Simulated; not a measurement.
## Run report: W, single-point calculation

System: W (4 atoms in the cell).
Method: DFT r2SCAN, scalar-relativistic, plane waves, PAW, no spin polarisation.

The structure derives from an entry of the Crystallography Open Database. It belongs to a series of runs on one base structure; here: atom 1 moved 0.06 A. Figures and captions count atoms from 1; the log counts them from 0 in places.

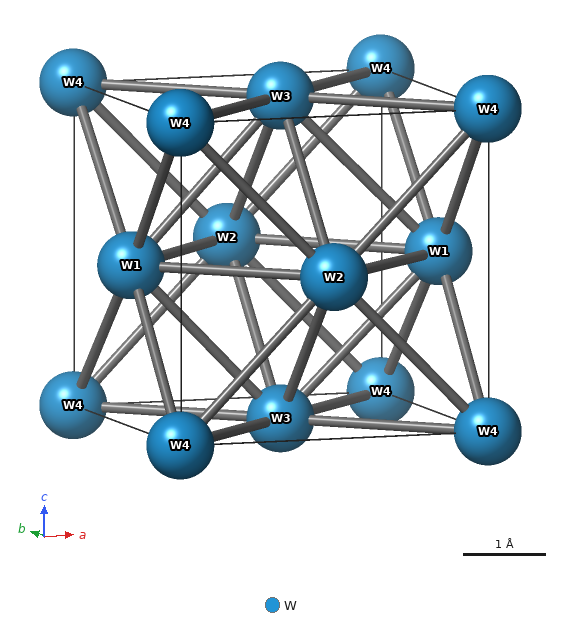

Figure 1. The structure (ball-and-stick view of the cell of the calculation, seen slightly off an axis; atoms are numbered from 1 in the order of the input). An atom can appear more than once, as a periodic image. Near neighbours in the periodic cell (some may lie outside the picture): W has 12 W at 2.78 to 2.90 Å.

The input:
```yaml
crystal:
  lattice:
    - [4.0171526489, 0.0, 0.0]
    - [0.0, -4.0171526489, 0.0]
    - [0.0, 0.0, -4.0171526489]
  atoms:
    - { symbol: W, position: [0.0079771583, 0.4924840179, 0.4976850572] }
    - { symbol: W, position: [0.4973409472, 0.0025053274, 0.5007716476] }
    - { symbol: W, position: [0.4973409472, 0.5025053274, 0.0007716476] }
    - { symbol: W, position: [-0.0026590528, 0.0025053274, 0.0007716476] }
basis:
  ecutwfc: 500
kpoints:
  mp_grid: { grid: [8, 8, 8] }
hamiltonian:
  xc: r2scan
scf:
  occupations: { method: gaussian, width: 0.15 }
output:
  forces: true
  stress: true
  eigenvalues: true
```

Machine: 1 thread of Intel Xeon @ 2.50GHz (Skylake/Cascade Lake), 189 GiB of memory available, shared host.

Run as:
```bash
dft run input.yaml --threads 1 --pin off --max-ram 2560MiB --backend cpu --events-out ev --progress --plain --runs-dir out
```

What the program printed:
```
Engine: dft, x86_64-unknown-linux-gnu
Pseudopotentials: kind: paw
Pseudopotential: W, paw, valence charge 14, recommended cutoff 500 eV (meta_gga), W.paw
Functional definition: r2SCAN
  parameter k0 = 0.174
  parameter k1 = 0.065
  parameter a1 = 4.9479
  exchange = r2scan_x(k0 = k0, k1 = k1, a1 = a1)
  correlation = r2scan_c
Crystal: 4 atoms, lattice volume = 64.827 Å³
Basis set: ecut = 500 eV, 1647 PW (Γ), exchange–correlation on 120×120×120 points (64 copies of the dense FFT grid, shifted against one another)
Bands: 34, of which v1, the nominal top of the filled ones, is band 28 counted from 1 (27 counted from 0)
Symmetry: 1 space group operations
Space group: P1 (ITA 1), of the structure as read, at distance tolerance 4.0e-5 Å
k-points: 260 of 512 (time reversal used)
Non-local potential: W, projectors of the file, l = 0: 3, l = 1: 2, l = 2: 2, l = 3: 1
PAW form: soft (Blöchl's): semilocal exchange-correlation on the pseudo side does not see the compensation charge
PAW frozen core: W, regenerated for the run's functional (the file was generated under x = pbe(κ = 0.804, μ = 0.2195149727645171), c = pbe(β = 0.06672455060314922))
PAW one-centre angular grid: W, 590 points (default); XC on 160 Gauss nodes
Initial density: superposition of atomic densities (neutral atoms: chi_scale 0, normalization atom), corrected by the library's trained network
Initial wavefunctions: pseudopotential atomic-orbital guess
Functional: x = r2scan, c = r2scan; τ floored in thin density (d = 2e-4 eV/Å³)
SCF iter   1: F=—  HF=-41586.905758 eV  |F-HF|=—  |Δ(HF+E_count)|=         —  Δρ=6.80e-3  dr2=1.78e-2  dr2_τ=1.77e-1  ethr=1.77e-3  ⟨swp⟩=4.8  Hψ=34932  notcnv=0
preconditioner: auto → Kerker (q_TF=auto, 2.663 Å⁻¹)  [metal: Δε(μ)=0.006 eV  Ē_g=4.875 eV  σ=0.150 eV  W_gap=0.02  n_scr=18 (ndim 8)  ℏωp=22.6 eV  f_vac=0.000  D(μ)=5.17/eV (n_scr^D=56)]
SCF iter   2: F=—  HF=-41586.954293 eV  |F-HF|=—  |Δ(HF+E_count)|=   4.85e-2  Δρ=3.98e-3  dr2=5.09e-3  dr2_τ=5.08e-4  ethr=3.18e-5  ⟨swp⟩=2.0  Hψ=13923  notcnv=0
SCF iter   3: F=—  HF=-41586.954870 eV  |F-HF|=—  |Δ(HF+E_count)|=   5.77e-4  Δρ=4.34e-4  dr2=4.88e-5  dr2_τ=2.58e-5  ethr=9.10e-6  ⟨swp⟩=3.0  Hψ=16224  notcnv=0
SCF iter   4: F=—  HF=-41586.954903 eV  |F-HF|=—  |Δ(HF+E_count)|=   3.31e-5  Δρ=1.20e-4  dr2=6.00e-6  dr2_τ=1.25e-6  ethr=8.71e-8  ⟨swp⟩=2.0  Hψ=11843  notcnv=0
SCF iter   5: F=—  HF=-41586.954907 eV  |F-HF|=—  |Δ(HF+E_count)|=   3.81e-6  Δρ=4.93e-5  dr2=2.90e-6  dr2_τ=5.66e-7  ethr=1.07e-8  ⟨swp⟩=2.0  Hψ=11794  notcnv=0
SCF iter   6: F=—  HF=-41586.954907 eV  |F-HF|=—  |Δ(HF+E_count)|=   1.46e-7  Δρ=1.60e-5  dr2=1.40e-7  dr2_τ=1.64e-8  ethr=5.18e-9  ⟨swp⟩=2.0  Hψ=11373  notcnv=0
SCF iter   7: F=-41586.954907 eV  HF=-41586.954907 eV  |F-HF|=6.55e-10  |Δ(HF+E_count)|=   2.73e-8  Δρ=2.68e-6  dr2=3.66e-9  dr2_τ=1.55e-10  ethr=1.79e-10  ⟨swp⟩=7.2  Hψ=31002  notcnv=0
SCF 1 converged in 7 iterations: F = -41586.954907 eV  dr2 = 3.66e-9
  greatest PAW one-centre occupation: 0.999 electrons in one spin orbital (limit 2), on the W atom at site 3 (counted from 0), in its partial waves of l = 0
SCF converged after 7 iterations
Free energy (F): -41586.954907 eV
Harris-Foulkes:  -41586.954907 eV  (|F-HF|=6.55e-10)
Internal energy: -41586.894213 eV  (E = F + TS)
E sigma→0 (E₀):  -41586.924560 eV
Entropy (-TS):   -0.060694 eV (-15.173 meV/atom)
Fermi energy:    21.466323 eV
--- Per-component energies (eV) ---
  E_band       = -408.322008
  E_kinetic    = 1801.367068
  E_local      = -2467.440552  (includes V_loc(G=0)·N_el)
  E_nonlocal   = 6.096706
  E_hartree    = 884.286746
  E_xc         = -994.740059
  E_vxc        = -1038.013852  (∫ρ·V_xc dr)
  E_paw        = -34372.724907  (= ΣΔE_a)
  E_vpaw       = -532.758448  (= ΣTr[D̂ρ^β])
  E_aug_tail   = -0.000191  (compensation charges beyond the density's cutoff)
  E_vtau       = 53.852309  (kinetic-family band-sum trace: ∫τ·v_τ [+ j·A + Jᵃ·Aᵃ] dr)
  E_ewald      = -6441.387230
  E_core_change = -2.351795  (= ΣΔE_core)
  E_smearing   = -0.060694  (= −TS)
  E_closure    = 0.000000  (closes the sum)
  Σ components = -41586.954907   (vs F -41586.954907, Δ=0.00e0)
--- Forces (eV/Å), atoms counted from 1 ---
  atom   1  W     -0.47519926    -0.44719353    -0.13639193
  atom   2  W      0.33692132     0.31743701    -0.05740913
  atom   3  W      0.33452284    -0.18510657     0.09694938
  atom   4  W     -0.19624031     0.31486823     0.09685424
  max |Σ_I F_I| component: 5.13e-6 eV/Å
--- Stress (GPa, compression-positive) ---
       -0.250992      -0.463960      -0.143954
       -0.463960      -0.201551      -0.135784
       -0.143954      -0.135784       0.156227
  P = ⅓ Tr σ = -0.0988 GPa (-0.988 kbar)
--- Band table (eV; the first three rows and the last of 260) ---
  k-point 0: bands = ["-54.0442", "-53.8787", "-53.8782", "-53.8745", "-18.2101", "-18.2078", "-18.2049", "-17.4717", "-17.4700", "-17.4689", "-17.4665", "-17.4661", "-17.4642", "-17.0105", "-17.0101", "-17.0089", "11.9153", "15.6450", "15.6464", "15.6466", "16.5876", "16.5932", "16.5937", "20.8332", "20.8370", "20.8578", "24.2194", "24.2481", "24.5735", "24.5965", "24.6217", "26.8520", "26.8608", "26.8719"]
  k-point 1: bands = ["-54.0379", "-53.8840", "-53.8787", "-53.8750", "-18.1833", "-18.1782", "-18.1676", "-17.5031", "-17.4991", "-17.4731", "-17.4685", "-17.4485", "-17.4465", "-17.0611", "-17.0282", "-17.0267", "12.1590", "15.7377", "15.8457", "15.8458", "16.7020", "16.7691", "16.7703", "20.5906", "20.9780", "21.0020", "23.6329", "23.6363", "23.8689", "24.0120", "24.3872", "26.3003", "26.3047", "26.7367"]
  k-point 2: bands = ["-54.0199", "-53.9020", "-53.8786", "-53.8751", "-18.1071", "-18.1018", "-18.0507", "-17.5859", "-17.5821", "-17.4808", "-17.4757", "-17.4002", "-17.3992", "-17.2029", "-17.0786", "-17.0768", "12.8579", "15.9121", "16.3958", "16.3961", "17.0413", "17.2882", "17.2888", "19.9526", "21.4087", "21.4338", "22.1071", "22.1127", "22.4679", "23.1921", "24.6014", "24.9618", "24.9698", "25.6474"]
  k-point 259: bands = ["-53.9198", "-53.9197", "-53.9190", "-53.9150", "-18.2914", "-18.2884", "-18.2872", "-18.2866", "-17.1831", "-17.1817", "-17.1808", "-17.1805", "-17.1803", "-17.1774", "-17.1761", "-17.1737", "15.4927", "15.4950", "15.4956", "15.4971", "20.6597", "20.6615", "20.6674", "20.6699", "20.6775", "20.6789", "20.6835", "20.6930", "21.9634", "21.9657", "21.9675", "21.9720", "26.7755", "26.7925"]
```

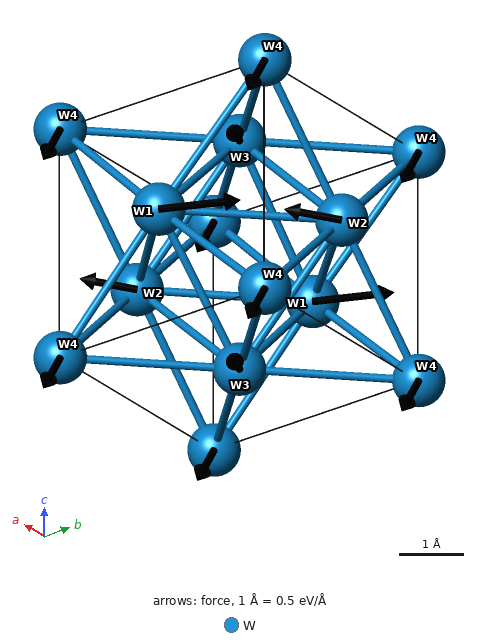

Figure 2. Forces on the atoms as black arrows (ball-and-stick view of the cell of the calculation, seen at an oblique angle; atoms are numbered from 1 in the order of the input). The largest act on W1 (0.67 eV/Å); W2 (0.47 eV/Å); W3 (0.39 eV/Å); W4 (0.38 eV/Å). The geometry is not a stationary point of this energy.

Summary:

| quantity | value |
| --- | --- |
| outcome | converged |
| space group (tolerance 0.01 Å) | Cm (8) |
| electrons treated | 56 |
| free energy | −41586.9549 eV |
| Fermi energy | 21.466 eV |
| gap on the k-point mesh | none (metallic) |
| pressure | −0.10 GPa |
| largest force (length of the vector) | 0.667 eV/Å |
| wall time | 2.4 min |
| peak memory | 0.81 GiB |

Spin–orbit coupling is left out, which matters for W.
